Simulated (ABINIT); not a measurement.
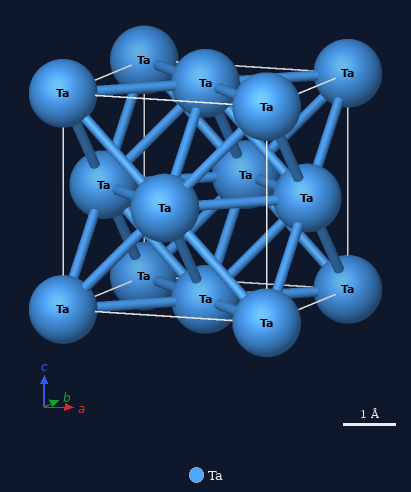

The starting structure (ball-and-stick view of the cell 4 times as large as that of the calculation, set on its symmetry axes, seen slightly off an axis). An atom can appear more than once, as a periodic image. Near neighbours in the periodic cell (some may lie outside the picture): Ta has 12 Ta at 2.98 Å.

# Ta: geometry relaxation (part 1 of 2)

The run: geometry relaxation of Ta (Fm-3m, 1 atom in the cell). Method and program: Kohn-Sham DFT of a periodic cell, PBEsol, PseudoDojo NC SR PBEsol v0.4.1 standard, no spin polarisation (ABINIT 10.8.3).

The structure derives from an entry of the Crystallography Open Database.

## The input
```
# Pseudopotentials
pp_dirpath "./"
pseudos "Ta.upf"

# Structure
acell 2.9839906166 2.9839906166 2.9839906166 Angstrom
rprim
     0.0000000000     0.7071067812     0.7071067812
     0.7071067812     0.0000000000     0.7071067812
     0.7071067812     0.7071067812     0.0000000000
ntypat 1
znucl 73
natom 1
typat 1
chkprim 0
chksymtnons 0
tolsym 1.0e-6
xred
            0.0            0.0            0.0

# Plane-wave basis
ecut 29.0
ecutsm 0.5

# k points
kptopt 1
ngkpt 8 8 8
nshiftk 1
shiftk 0.0 0.0 0.0

# Exchange and correlation
ixc -116133

# Bands and occupations
nband 11
occopt 3
tsmear 0.05 eV

# SCF cycle
nstep 80
tolvrs 1.0e-12

# Output
iomode 3
prteig 0
prtebands 0
prtwf 0
prtden 0

# Relaxation
ionmov 2
optcell 2
ntime 50
tolmxf 2.0e-5
dilatmx 1.08
```

Command:
```bash
mpirun --bind-to none -np 4 abinit run.abi > log 2>&1
```

## Output
```
.Version 10.8.3 of ABINIT
 Symmetries : space group Fm -3 m (#225); Bravais cF (face-center cubic)
================================================================================
 Values of the parameters that define the memory need of the present run
     intxc =       0    ionmov =       2      iscf =       7    lmnmax =       8
     lnmax =       8     mgfft =      30  mpssoang =       4    mqgrid =    3001
     natom =       1  nloc_mem =       1    nspden =       1   nspinor =       1
    nsppol =       1      nsym =      48    n1xccc =    2501    ntypat =       1
    occopt =       3   xclevel =       2
       mpw =        1209          nfft =       27000          nkpt =          29
================================================================================
================================================================================

--------------------------------------------------------------------------------
------------- Echo of variables that govern the present computation ------------
--------------------------------------------------------------------------------
 -outvars: echo values of preprocessed input variables --------
            acell      5.6389250277E+00  5.6389250277E+00  5.6389250277E+00 Bohr
              amu      1.80947900E+02
          chkprim           0
      chksymtnons           0
          dilatmx      1.08000000E+00
             ecut      2.90000000E+01 Hartree
           ecutsm      5.00000000E-01 Hartree
           ionmov           2
              ixc     -116133
         kptrlatt        8    0    0      0    8    0      0    0    8
          kptrlen      4.51114002E+01
            natom           1
            nband          11
            ngfft          30      30      30
             nkpt          29
            nstep          80
             nsym          48
            ntime          50
           ntypat           1
           occopt           3
          optcell           2
           prtden           0
        prtebands           0
           prteig           0
            prtwf           0
            rprim      0.0000000000E+00  7.0710678120E-01  7.0710678120E-01
                       7.0710678120E-01  0.0000000000E+00  7.0710678120E-01
                       7.0710678120E-01  7.0710678120E-01  0.0000000000E+00
          spgroup         225
           tolmxf      2.00000000E-05
           tolsym      1.00000000E-06
           tolvrs      1.00000000E-12
           tsmear      1.83746611E-03 Hartree
            typat      1
            znucl       73.00000

================================================================================

 chkinp: Checking input parameters for consistency.

================================================================================
== DATASET  1 ==================================================================

--- !DatasetInfo
iteration_state: {dtset: 1, }
dimensions: {natom: 1, nkpt: 29, mband: 11, nsppol: 1, nspinor: 1, nspden: 1, mpw: 1209, }
cutoff_energies: {ecut:  29.0, pawecutdg:  -1.0, }
electrons: {nelect:   1.30000000E+01, charge:   0.00000000E+00, occopt:   3.00000000E+00, tsmear:   1.83746611E-03, }
meta: {optdriver: 0, ionmov: 2, optcell: 2, iscf: 7, paral_kgb: 0, }
...

 Real(R)+Recip(G) space primitive vectors, cartesian coordinates (Bohr,Bohr^-1):
 R(1)=  0.0000000  3.9873221  3.9873221  G(1)= -0.1253974  0.1253974  0.1253974
 R(2)=  3.9873221  0.0000000  3.9873221  G(2)=  0.1253974 -0.1253974  0.1253974
 R(3)=  3.9873221  3.9873221  0.0000000  G(3)=  0.1253974  0.1253974 -0.1253974
 Unit cell volume ucvol=  1.2678678E+02 bohr^3
 Angles (23,13,12)=  6.00000000E+01  6.00000000E+01  6.00000000E+01 degrees

 getcut: wavevector=  0.0000  0.0000  0.0000  ngfft=  30  30  30
         ecut(hartree)=     33.826   => boxcut(ratio)=   2.03432

--- Pseudopotential description ------------------------------------------------
- pspini: atom type   1  psp file is ./Ta.upf
  73.00000  13.00000  180301                  znucl, zion, pspdat
12 -116133 3 -1 1432                          pspcod,pspxc,lmax,lloc,mmax
     nproj     2     2     2     2

   2.82201481E+02                                ecore*ucvol(ha*bohr**3)
--------------------------------------------------------------------------------

================================================================================

=== [ionmov= 2] Broyden-Fletcher-Goldfarb-Shanno method (forces)
================================================================================

--- Iteration: ( 1/50) Internal Cycle: (1/1)
--------------------------------------------------------------------------------

---SELF-CONSISTENT-FIELD CONVERGENCE--------------------------------------------

--- !BeginCycle
iteration_state: {dtset: 1, itime: 1, icycle: 1, }
solver: {iscf: 7, nstep: 80, nline: 4, wfoptalg: 0, }
tolerances: {tolvrs: 1.00E-12, }
...

     iter   Etot(hartree)      deltaE(h)  residm     vres2
 ETOT  1  -65.051593762042    -6.505E+01 1.260E-01 2.274E+01
 ETOT  2  -65.070930887801    -1.934E-02 4.749E-03 1.386E+00
 ETOT  3  -65.071217935156    -2.870E-04 1.602E-03 3.739E-04
 ETOT  4  -65.071218040479    -1.053E-07 1.788E-03 9.196E-06
 ETOT  5  -65.071218041836    -1.357E-09 2.575E-04 3.624E-08
 ETOT  6  -65.071218041841    -4.889E-12 4.200E-04 4.061E-11
 ETOT  7  -65.071218041840     5.116E-13 5.108E-05 2.996E-13

 At SCF step    7       vres2   =  3.00E-13 < tolvrs=  1.00E-12 =>converged.

 Cartesian components of stress tensor (hartree/bohr^3)
  sigma(1 1)=  1.52254605E-04  sigma(3 2)=  0.00000000E+00
  sigma(2 2)=  1.52254605E-04  sigma(3 1)=  0.00000000E+00
  sigma(3 3)=  1.52254605E-04  sigma(2 1)=  0.00000000E+00

--- !ResultsGS
iteration_state: {dtset: 1, itime: 1, icycle: 1, }
comment   : Summary of ground state results
lattice_vectors:
- [  0.0000000,   3.9873221,   3.9873221, ]
- [  3.9873221,   0.0000000,   3.9873221, ]
- [  3.9873221,   3.9873221,   0.0000000, ]
lattice_lengths: [   5.63893,    5.63893,    5.63893, ]
lattice_angles: [ 60.000,  60.000,  60.000, ] # degrees, (23, 13, 12)
lattice_volume:   1.2678678E+02
convergence: {deltae:  5.116E-13, res2:  2.996E-13, residm:  5.108E-05, diffor: null, }
etotal    :  -6.50712180E+01
entropy   :   0.00000000E+00
fermie    :   4.81139701E-01
cartesian_stress_tensor: # hartree/bohr^3
- [  1.52254605E-04,   0.00000000E+00,   0.00000000E+00, ]
- [  0.00000000E+00,   1.52254605E-04,   0.00000000E+00, ]
- [  0.00000000E+00,   0.00000000E+00,   1.52254605E-04, ]
pressure_GPa:  -4.4795E+00
xred      :
- [  0.0000E+00,   0.0000E+00,   0.0000E+00, Ta]
cartesian_forces: # hartree/bohr
- [ -0.00000000E+00,  -0.00000000E+00,  -0.00000000E+00, ]
force_length_stats: {min:   0.00000000E+00, max:   0.00000000E+00, mean:   0.00000000E+00, }
...

 Integrated electronic density in atomic spheres:
 ------------------------------------------------
 Atom  Sphere_radius  Integrated_density
    1        2.00000          9.19818736

---OUTPUT-----------------------------------------------------------------------

 Cartesian coordinates (xcart) [bohr]
  0.00000000000000E+00  0.00000000000000E+00  0.00000000000000E+00
 Reduced coordinates (xred)
  0.00000000000000E+00  0.00000000000000E+00  0.00000000000000E+00
 Cartesian forces (fcart) [Ha/bohr]; max,rms= 0.00000E+00 0.00000E+00 (free atoms)
 -0.00000000000000E+00 -0.00000000000000E+00 -0.00000000000000E+00
 Gradient of E wrt nuclear positions in reduced coordinates (gred)
  0.00000000000000E+00  0.00000000000000E+00  0.00000000000000E+00
 Scale of Primitive Cell (acell) [bohr]
  5.63892502765269E+00  5.63892502765269E+00  5.63892502765269E+00
 Real space primitive translations (rprimd) [bohr]
  0.00000000000000E+00  3.98732212573162E+00  3.98732212573162E+00
  3.98732212573162E+00  0.00000000000000E+00  3.98732212573162E+00
  3.98732212573162E+00  3.98732212573162E+00  0.00000000000000E+00
 Unitary Cell Volume (ucvol) [Bohr^3]=  1.26786777478747E+02
 Angles (23,13,12)= [degrees]
  6.00000000000000E+01  6.00000000000000E+01  6.00000000000000E+01
 Lengths [Bohr]
  5.63892502775997E+00  5.63892502775997E+00  5.63892502775997E+00
 Stress tensor in cartesian coordinates (strten) [Ha/bohr^3]
  1.52254605019640E-04  0.00000000000000E+00  0.00000000000000E+00
  0.00000000000000E+00  1.52254605019633E-04  0.00000000000000E+00
  0.00000000000000E+00  0.00000000000000E+00  1.52254605019640E-04
 Total energy (etotal) [Ha]= -6.50712180418402E+01

--- Iteration: ( 2/50) Internal Cycle: (1/1)
--------------------------------------------------------------------------------

---SELF-CONSISTENT-FIELD CONVERGENCE--------------------------------------------

--- !BeginCycle
iteration_state: {dtset: 1, itime: 2, icycle: 1, }
solver: {iscf: 7, nstep: 80, nline: 4, wfoptalg: 0, }
tolerances: {tolvrs: 1.00E-12, }
...

     iter   Etot(hartree)      deltaE(h)  residm     vres2
 ETOT  1  -65.070943555108    -6.507E+01 2.602E-05 2.478E+00
 ETOT  2  -65.071387371776    -4.438E-04 6.092E-06 9.325E-02
 ETOT  3  -65.071406644518    -1.927E-05 4.201E-06 3.936E-04
 ETOT  4  -65.071406701346    -5.683E-08 1.183E-06 2.561E-06
 ETOT  5  -65.071406701671    -3.250E-10 7.812E-07 7.973E-09
 ETOT  6  -65.071406701673    -2.188E-12 2.567E-07 7.276E-12
 ETOT  7  -65.071406701672     8.384E-13 1.756E-07 6.564E-15

 At SCF step    7       vres2   =  6.56E-15 < tolvrs=  1.00E-12 =>converged.

 Cartesian components of stress tensor (hartree/bohr^3)
  sigma(1 1)=  6.51325045E-05  sigma(3 2)=  0.00000000E+00
  sigma(2 2)=  6.51325045E-05  sigma(3 1)=  0.00000000E+00
  sigma(3 3)=  6.51325045E-05  sigma(2 1)=  0.00000000E+00

--- !ResultsGS
iteration_state: {dtset: 1, itime: 2, icycle: 1, }
comment   : Summary of ground state results
lattice_vectors:
- [  0.0000000,   3.9691095,   3.9691095, ]
- [  3.9691095,   0.0000000,   3.9691095, ]
- [  3.9691095,   3.9691095,   0.0000000, ]
lattice_lengths: [   5.61317,    5.61317,    5.61317, ]
lattice_angles: [ 60.000,  60.000,  60.000, ] # degrees, (23, 13, 12)
lattice_volume:   1.2505735E+02
convergence: {deltae:  8.384E-13, res2:  6.564E-15, residm:  1.756E-07, diffor: null, }
etotal    :  -6.50714067E+01
entropy   :   0.00000000E+00
fermie    :   4.89054583E-01
cartesian_stress_tensor: # hartree/bohr^3
- [  6.51325045E-05,   0.00000000E+00,   0.00000000E+00, ]
- [  0.00000000E+00,   6.51325045E-05,   0.00000000E+00, ]
- [  0.00000000E+00,   0.00000000E+00,   6.51325045E-05, ]
pressure_GPa:  -1.9163E+00
xred      :
- [  0.0000E+00,   0.0000E+00,   0.0000E+00, Ta]
cartesian_forces: # hartree/bohr
- [ -0.00000000E+00,  -0.00000000E+00,  -0.00000000E+00, ]
force_length_stats: {min:   0.00000000E+00, max:   0.00000000E+00, mean:   0.00000000E+00, }
...

 Integrated electronic density in atomic spheres:
 ------------------------------------------------
 Atom  Sphere_radius  Integrated_density
    1        2.00000          9.19295326

---OUTPUT-----------------------------------------------------------------------
```
